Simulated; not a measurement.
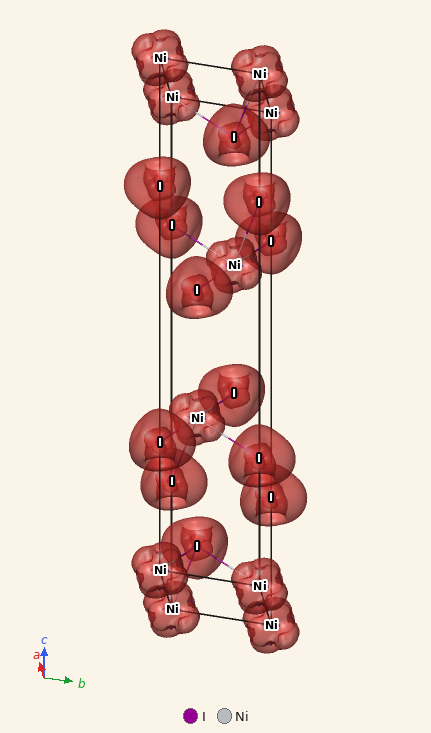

Figure 1: NiI2. Isosurfaces of the spin density (up minus down) at +0.02 (red) and −0.02 e/Å³ (blue), seen at an oblique angle. Sticks mark near contacts.

Space group R-3m; not relaxed (largest force 0.6 eV/Å); computed pressure about 3 GPa in this cell; spin-polarised.

Method: the program Kohn-Sham DFT of a periodic cell, B3LYP, built-in PAW.

In a PAW calculation such maps are meaningful between the atoms, not at the nuclei.

```
I Ni
1.0
     3.89200    0.00000    0.00000
    -1.94600    3.37057    0.00000
     0.00000    0.00000   19.63400
I Ni
6 3
Direct
  0.66667 0.33333 0.08333
  0.33333 0.66667 0.41667
  0.00000 0.00000 0.75000
  0.00000 0.00000 0.25000
  0.66667 0.33333 0.58333
  0.33333 0.66667 0.91667
  0.00000 0.00000 0.00000
  0.66667 0.33333 0.33333
  0.33333 0.66667 0.66667
```

### Where is the spin, and how is it ordered?

The spin density sits on Ni: +1.5 μB (×3) in one cell of 9 atoms, with smaller moments on I (up to +0.18 μB): parallel moments, as they must be, since the calculation's own cell holds one magnetic site. The cell of the calculation (3 atoms) carries 2.0 μB of net spin moment.

Cost: the B3LYP band structure behind this (3 atoms in its input) needed 29 min on 2 threads of Intel Xeon at 2.5 GHz (Skylake/Cascade Lake), with a peak memory of 1.6 GiB. The command was `dft run input.yaml --threads 2 --pin off --max-ram 5632MiB --backend cpu --events-out ev --progress --plain --runs-dir out`. The host was shared with other jobs. The program was a development build.
